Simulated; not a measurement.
# Charge state −1 of Mn_B in BP (F-43m), part 2 of 2

Wanted: the geometry of Mn_B at charge −1 in BP (F-43m), and the states that it brings. We take a cell of 54 host atoms with 1 B taken out and 1 Mn put in.

Plane-wave PAW DFT, r2SCAN; relaxation and single points of a defect supercell at fixed charge in a uniform background.

So far: Set-up; Geometry, r2SCAN.

## 2. Geometry, r2SCAN (continued)

Level of this step: plane-wave PAW DFT, r2SCAN; relaxation of all atoms of a defect supercell at fixed charge in a uniform background; PAW set soft_1.

Step by step:

| step | energy less that of the first step (eV) | largest force component (eV/Å) |
| --- | --- | --- |
| 1 | 0.0000 | 5.0733 |
| 2 | -3.2901 | 1.3253 |
| 3 | -3.7419 | 0.0760 |
| 4 | -3.7456 | 0.0146 |

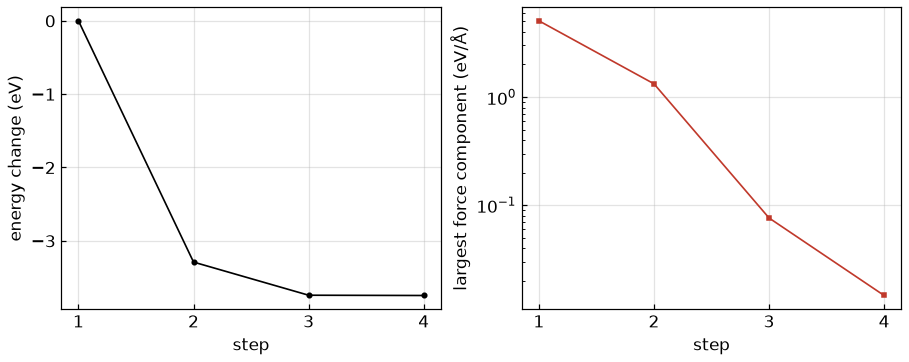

Energy and largest force along the relaxation.

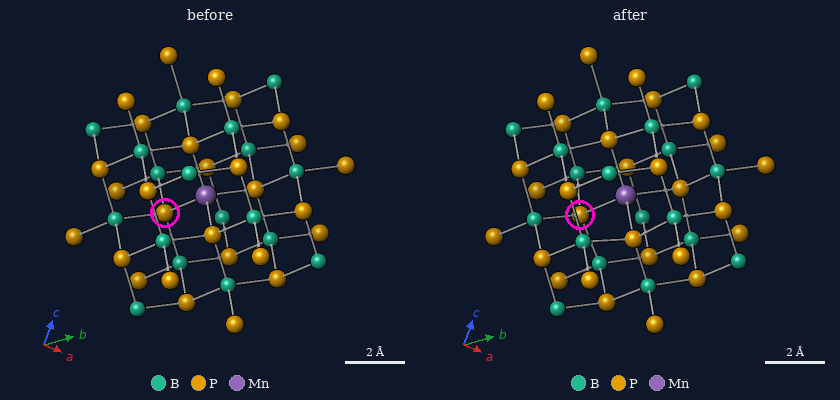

Before and after: the atoms that start within 5 Å of the centre. P22, which moves most, is ringed if it is among them.

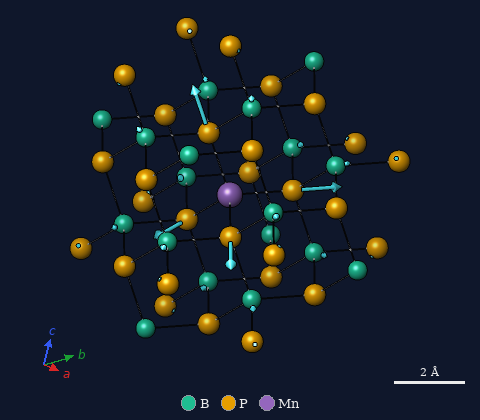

Displacements in the relaxation from the typed sites near the centre, exaggerated, the mean shift taken out; the longest in the cell stands for 0.21 Å.

The atoms that moved most (Å, from the sites as typed, ahead of the random displacement, the mean shift of all atoms taken out):

| atom | dx | dy | dz | length |
| --- | --- | --- | --- | --- |
| P22 | -0.124 | -0.124 | -0.124 | 0.215 |
| P40 | -0.123 | 0.123 | 0.123 | 0.213 |
| P28 | 0.123 | -0.122 | 0.123 | 0.213 |
| P24 | 0.123 | 0.124 | -0.122 | 0.213 |
| B43 | 0.025 | 0.025 | -0.009 | 0.037 |
| B29 | -0.010 | -0.025 | -0.025 | 0.036 |
| B9 | -0.024 | 0.009 | 0.025 | 0.036 |
| B53 | 0.025 | -0.009 | 0.024 | 0.036 |

The largest force component ends at 0.0146 eV/Å, within the tolerance of 0.02 eV/Å. The energy fell by 3.75 eV, counted from the randomly displaced start.

Neighbours of Mn47 at the end:

| atom | distance (Å) |
| --- | --- |
| P22 | 2.177 |
| P28 | 2.178 |
| P24 | 2.178 |
| P40 | 2.178 |
| B45 | 3.240 |
| B41 | 3.240 |
| B29 | 3.240 |
| B25 | 3.241 |
| B35 | 3.242 |
| B51 | 3.242 |
| B37 | 3.242 |
| B5 | 3.243 |
| B9 | 3.243 |
| B11 | 3.244 |
| B53 | 3.244 |
| B43 | 3.245 |

## 3. Levels and charges at this geometry

This run also reports how far each state near the gap is spread, and the spin density at the nuclei.

Contents of qm1_M5.point/input.yaml:

```yaml
crystal:
  checkpoint: "../qm1_M5.relax.run"
  host: checkpoint
total_charge: -1
basis:
  ecutwfc: 500
  xc_grid: 2
hamiltonian:
  xc: r2scan
  pseudopotentials: { kind: paw, paw: { folder: soft_1 } }
kpoints:
  mp_grid: { grid: [2, 2, 2], shift: [0.5, 0.5, 0.5] }
magnetization:
  spin_polarized: true
  initial_magnetization: 5
  spin_locking: { lock_magnetization: hard }
scf:
  occupations: { method: fixed }
  max_iter: 80
output:
  forces: true
  eigenvalues: true
  charged_corrections:
    epsilon: 9.31
    static_epsilon: 9.42
    defect_position: [0.666667, 0.333333, 0.666667]
  eigenstates: { localisation: true }
  populations: true
  efg: {}
checkpoint:
  read: "../qm1_M5.relax.run"
  write: "../qm1_M5.point.run"
  compress: false
  write_wavefunctions: false
  write_every: 100000
```

Command:

```
> dft run input.yaml --threads 4 --pin off --max-ram 7536MiB --backend cpu --events-out ev --progress --plain --runs-dir out
```

Numbers of over 12 decimals in the logs are rounded to 6 here.

What it wrote:

```text
[...]
crystal.checkpoint: the structure is that of <dir>, a `relax` run, at its step 4: its result, under r2scan at a charge of -1 e; 54 atoms read, 1 with a starting moment; crystal.structure_sha256 for this input is
[...]
Crystal: 54 atoms, lattice volume = 630.129 Å³
Basis set: ecut = 500 eV, 16049 PW (Γ), exchange–correlation on 144×144×144 points (8 copies of the dense FFT grid, shifted against one another)
Bands: 171, of which v1, the nominal top of the filled ones, is band 115 counted from 1 (114 counted from 0)
Symmetry: 1 space group operations
[...]
k-points: 4 of 8 (time reversal used)
[...]
Stability of the state it starts from, as read at its close in the collinear treatment: not read, because the mixer in use, unlike msr1, does not test its closes by its own steps (another_mixer); its run was given moments
Starting moments: Σ|m| = 5 μB on 1 of 54 sites; this step starts from the density that it was given
[...]
SCF iter   1: F=—  HF=-28483.912232 eV  |F-HF|=—  |Δ(HF+E_count)|=         —  Δρ=1.34e-6 (↑1.33e-6 ↓1.34e-6)  dr2=3.46e-8  dr2_τ=2.03e-10  dr2_m=3.29e-11  M=5.000 μB ∫|m|=5.129 μB  β_m=1.20  ethr=4.79e-11  ⟨swp⟩=3.5  Hψ=3240  notcnv=0
[...]
SCF iter   2: F=-28483.912232 eV  HF=-28483.912232 eV  |F-HF|=9.88e-9  |Δ(HF+E_count)|=   7.87e-9  Δρ=1.01e-6 (↑1.01e-6 ↓1.01e-6)  dr2=1.95e-8  dr2_τ=1.13e-10  dr2_m=1.18e-12  M=5.000 μB ∫|m|=5.129 μB  ethr=1.51e-11  ⟨swp⟩=2.1  Hψ=2317  notcnv=0
SCF 1 converged in 2 iterations: F = -28483.912232 eV  dr2 = 1.95e-8
[...]
this state was not tested for a lower state beside it, because the mixer in use, unlike msr1, does not test its closes by its own steps (another_mixer; see scf.mixing.algorithm and scf.lower_state_search)
SCF converged after 2 iterations
Magnetization: 5.0000 μB (117.0000 up, 112.0000 down)
Absolute magnetization: 5.1307 μB (∫|ρ↑−ρ↓|, with the PAW one-centre terms)
[...]
Per-site moments (μB) at R_I (Å): [(0.000146571, 0.810377), (0.011815, 0.792838), (3.238790464669462e-5, 0.810479), [... 51 left out ...]
Free energy (F): -28483.912232 eV
[...]
Internal energy: -28483.912232 eV  (E = F + TS)
E sigma→0 (E₀):  -28483.912232 eV
Fermi energy:    10.680436 (↑ 10.680436, ↓ 9.212581) eV
[...]
--- Forces (eV/Å), atoms counted from 1 ---
  atom   1  B      0.00520618    -0.00102781    -0.00042160
  atom   2  P      0.00136876    -0.00099341    -0.00109348
  [... 6 atoms left out ...]
  atom   9  B      0.00002037     0.00265416     0.00372874
  [... 1 atom left out ...]
  atom  11  B      0.00445463    -0.01464947    -0.00524176
  [... 10 atoms left out ...]
  atom  22  P      0.00223393    -0.00110807    -0.00092090
  [... 1 atom left out ...]
  atom  24  P      0.00817609    -0.00305290    -0.00301325
  [... 3 atoms left out ...]
  atom  28  P      0.00177788     0.00051954     0.00445207
  [... 11 atoms left out ...]
  atom  40  P      0.00528480     0.00496820     0.00544701
  [... 4 atoms left out ...]
  atom  45  B      0.00557881     0.00851978    -0.00172605
  [... 1 atom left out ...]
  atom  47  Mn    -0.01119745    -0.00624660    -0.00693621
  [... 3 atoms left out ...]
  atom  51  B     -0.00890425    -0.00286289     0.00168525
  [... 1 atom left out ...]
  atom  53  B     -0.00073114     0.00336556    -0.00158104
  [... 1 atom left out ...]
  max |Σ_I F_I| component: 4.21e-3 eV/Å
--- PAW observables at the nuclei: V_zz in 10²¹ V/m², potentials from the cell's mean, atoms counted from 1 ---
  [... 16 lines on atoms farther from the defect left out ...]
  atom   9  B  V_zz =    -0.257520   η = 0.8097   by run symmetry: allowed
            electrostatic potential = -326.248175 V   contact ρ = 485.088758 e/Å³   contact ρ_s (e/Å³): all electrons +0.102825, valence +0.111014
  [... 2 lines on atoms farther from the defect left out ...]
  atom  11  B  V_zz =    -0.241648   η = 0.6237   by run symmetry: allowed
[...]
atom  22  P  V_zz =    -7.984458   η = 0.0004   by run symmetry: allowed
[...]
atom  24  P  V_zz =    -8.231443   η = 0.0168   by run symmetry: allowed
[...]
atom  28  P  V_zz =    -8.226571   η = 0.0176   by run symmetry: allowed
[...]
atom  40  P  V_zz =    -8.231966   η = 0.0190   by run symmetry: allowed
[...]
atom  45  B  V_zz =    -0.236005   η = 0.6980   by run symmetry: allowed
[...]
atom  47  Mn V_zz =    +0.049558   η = 0.3549   by run symmetry: allowed
[...]
atom  51  B  V_zz =    -0.259698   η = 0.8130   by run symmetry: allowed
[...]
atom  53  B  V_zz =    -0.241253   η = 0.6317   by run symmetry: allowed
[...]
--- Charged-cell corrections in eV (Makov–Payne, q = -1.000 e, ε = 9.310 of the electrons, 9.420 with the ions) ---
[...]
E_corr1          = +0.260537  (monopole, q²α_M/2εL)
  F Makov-Payne    = n/a  (the rows are of the electrons' constant alone; dft place-levels tells what screens the charge)
[...]
--- Band table (eV; the first three rows and the last of 8) ---
[...]
[... further k-points left out ...]
--- Löwdin populations: 54 sites ---
  site symbol       q [e]    m [muB]
     0      B      3.6441     0.0007
     1      P      4.2818     0.0219
  [... 6 atoms left out ...]
     8      B      3.6638     0.0297
  [... 1 atom left out ...]
    10      B      3.6645     0.0297
  [... 10 atoms left out ...]
    21      P      4.7018     0.0943
  [... 1 atom left out ...]
    23      P      4.7054     0.0973
  [... 3 atoms left out ...]
    27      P      4.7051     0.0972
  [... 11 atoms left out ...]
    39      P      4.7056     0.0972
  [... 4 atoms left out ...]
    44      B      3.6637     0.0295
  [... 1 atom left out ...]
    46     Mn     14.1684     3.8276
  [... 3 atoms left out ...]
    50      B      3.6638     0.0297
  [... 1 atom left out ...]
    52      B      3.6646     0.0297
  [... 1 atom left out ...]
  spilling = 0.008905 (of n_electrons = 229.000000)
```

Run time: 61 s. Hardware: 4 threads of Arm Neoverse V1, shared host; peak memory 3.1 GiB.

From eigenstates.tsv, first k-point; energies on the run's zero. The participation number counts the atoms that a state is spread over, of 54; bands count from 0.

| spin | band | energy (eV) | occupation | participation | largest share on | share |
| --- | --- | --- | --- | --- | --- | --- |
| down | 106 | 8.051 | 1.00 | 34.4 | P22 | 0.08 |
| down | 107 | 8.532 | 1.00 | 24.4 | Mn47 | 0.12 |
| down | 108 | 8.533 | 1.00 | 24.4 | Mn47 | 0.12 |
| down | 109 | 8.694 | 1.00 | 15.1 | Mn47 | 0.18 |
| down | 110 | 9.211 | 1.00 | 31.8 | Mn47 | 0.12 |
| down | 111 | 9.213 | 1.00 | 31.9 | Mn47 | 0.12 |
| down | 112 | 11.076 | 0.00 | 10.2 | Mn47 | 0.29 |
| down | 113 | 11.077 | 0.00 | 10.2 | Mn47 | 0.29 |
| down | 114 | 11.306 | 0.00 | 50.6 | Mn47 | 0.04 |
| down | 115 | 11.510 | 0.00 | 27.6 | Mn47 | 0.14 |
| down | 116 | 11.511 | 0.00 | 27.7 | Mn47 | 0.14 |
| up | 111 | 8.219 | 1.00 | 46.0 | Mn47 | 0.04 |
| up | 112 | 8.879 | 1.00 | 44.5 | Mn47 | 0.04 |
| up | 113 | 8.880 | 1.00 | 44.4 | Mn47 | 0.04 |
| up | 114 | 10.110 | 1.00 | 7.0 | Mn47 | 0.31 |
| up | 115 | 10.680 | 1.00 | 8.5 | Mn47 | 0.27 |
| up | 116 | 10.680 | 1.00 | 8.5 | Mn47 | 0.27 |
| up | 117 | 11.327 | 0.00 | 51.8 | P50 | 0.03 |
| up | 118 | 11.328 | 0.00 | 51.8 | P2 | 0.03 |
| up | 119 | 11.334 | 0.00 | 50.6 | P14 | 0.03 |
| up | 120 | 11.579 | 0.00 | 45.8 | P26 | 0.03 |
| up | 121 | 11.579 | 0.00 | 45.8 | P38 | 0.03 |

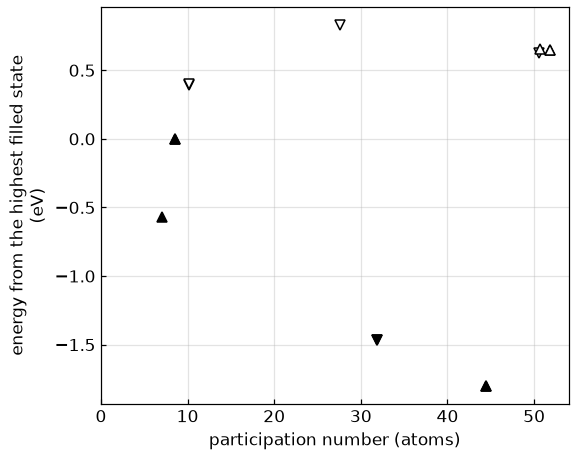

States next to the filling edge at the first k-point: energy against spread. Filled marks are occupied, open marks empty; triangles up and down are the spins.

Under r2SCAN at the first k-point of a 2×2×2 shifted mesh, the highest filled state is spin up, spread over 9 of 54 atoms, and the lowest empty one, 0.40 eV above it, is spin down, spread over 10 of 54 atoms.

Löwdin populations of the atoms near the centre, and their excess over far atoms of the same element, which can also hold differences between inequivalent host sites (the log counts sites from 0):

| atom | distance from the centre (Å) | electrons | excess |
| --- | --- | --- | --- |
| Mn47 | 0.01 | 14.168 | - |
| P28 | 2.17 | 4.705 | 0.406 |
| P40 | 2.17 | 4.706 | 0.406 |
| P22 | 2.18 | 4.702 | 0.403 |
| P24 | 2.19 | 4.705 | 0.406 |
| B51 | 3.23 | 3.664 | 0.020 |
| B9 | 3.23 | 3.664 | 0.020 |
| B45 | 3.23 | 3.664 | 0.019 |

The largest moments in the atoms' spheres: Mn47 3.24, B35 0.02, B51 0.02, B9 0.02, B5 0.02, B25 0.02 μB.

Contact couplings A = (2/3) μ0 ge μB gN μN ρs / (2S h), for each element's most abundant magnetic isotope:

| atom | isotope | distance from the centre (Å) | contact spin density (e/Å³) | A (MHz) |
| --- | --- | --- | --- | --- |
| P28 | 31P | 2.17 | -0.409 | -22.0 |
| P24 | 31P | 2.19 | -0.409 | -21.9 |
| P22 | 31P | 2.18 | -0.408 | -21.9 |
| P40 | 31P | 2.17 | -0.408 | -21.9 |
| P34 | 31P | 4.94 | 0.375 | 20.1 |
| P4 | 31P | 4.94 | 0.375 | 20.1 |
| P20 | 31P | 4.93 | 0.374 | 20.1 |
| P2 | 31P | 4.93 | 0.347 | 18.6 |
| P32 | 31P | 4.93 | 0.347 | 18.6 |
| P16 | 31P | 4.94 | 0.347 | 18.6 |

From the caveats of place-levels on the r2SCAN run of this state at a 2×2×2 shifted mesh, each cut to its opening words:

- charge −1 (5 μB): it parts from the run at its places by a charge that spreads by about 1.7 Å along one vector (1.4 Å or more is wide), by its potential at epsilon 9.31, taken [...]
- charge −1 (5 μB): its alignment with the host at atomic sites is doubtful: the mean over the far sites moves by +0.1778 eV from their farther parts to their nearer, more than [...]
- charge −1 (5 μB): flagged: stability check not made

## 4. Outcome

```json
{"charge": "−1", "total moment": "5.00 μB, locked in the input", "energy over the lowest state of this charge, uncorrected": "0.16 eV", "energy gained in the first finished relaxation of this state as set up": "3.75 eV, from the randomly displaced start", "largest displacement from the ideal sites": "0.21 Å", "neighbours of Mn47": "P 2.18, P 2.18, P 2.18, P 2.18, B 3.24, B 3.24, B 3.24, B 3.24, B 3.24, B 3.24, B 3.24, B 3.24, B 3.24, B 3.24 Å", "move of Mn47 off its site": "0.00 Å", "highest filled state at the first k-point": "spin up, spread over 9 of 54 atoms", "lowest empty state at the first k-point": "0.40 eV above it, spin down, spread over 10 of 54 atoms", "largest moment in an atom's sphere": "3.24 μB on Mn47"}
```

In words: At charge −1 the cell relaxes by 3.75 eV from its start (a figure that depends in part on that start) in its first finished relaxation; after the last one (r2SCAN) atoms stand up to 0.21 Å from the ideal sites; at the first k-point the highest filled state is spread over 9 of 54 atoms and the lowest empty one lies 0.40 eV above it. place-levels (r2SCAN) holds charge −1 at 1 μB (lowest), 5 μB (0.13 eV over the lowest) and 3 μB (0.38 eV over the lowest), and puts (0/−1) at 1.42 eV (with band filling) (no change of the lowest state) and (−1/−2) at 1.41 eV (with band filling) (no change of the lowest state) above the valence top, with a gap of 1.41 eV. Another run of this charge, with another spin or start, lies 0.16 eV lower under r2SCAN at a 2×2×2 shifted mesh, a margin that sampling or further relaxation can turn. The energy fell by 3.746 eV from the randomly displaced start; against the sites as typed, P22 ends farthest off, by 0.21 Å, once the mean shift is taken out. Limits: r2SCAN makes the gap too small and tends to spread out bound carriers.

[Logs are printed without paths, hosts, clocks, repeated set-up lines and the standing remarks that a program may print on its own settings, such as how far it seeks lower states.]

[Hosts, paths, dates, database ids (printed as entryN), source tags and the programs' standing remarks are cut or masked in the printed files.]

[A defect's name tells the site on which it was built; relaxed atoms can leave that site.]

[For some hosts the program warned that the k-mesh of the response run may be too coarse for force constants and the static dielectric constant; such warnings are not shown here.]
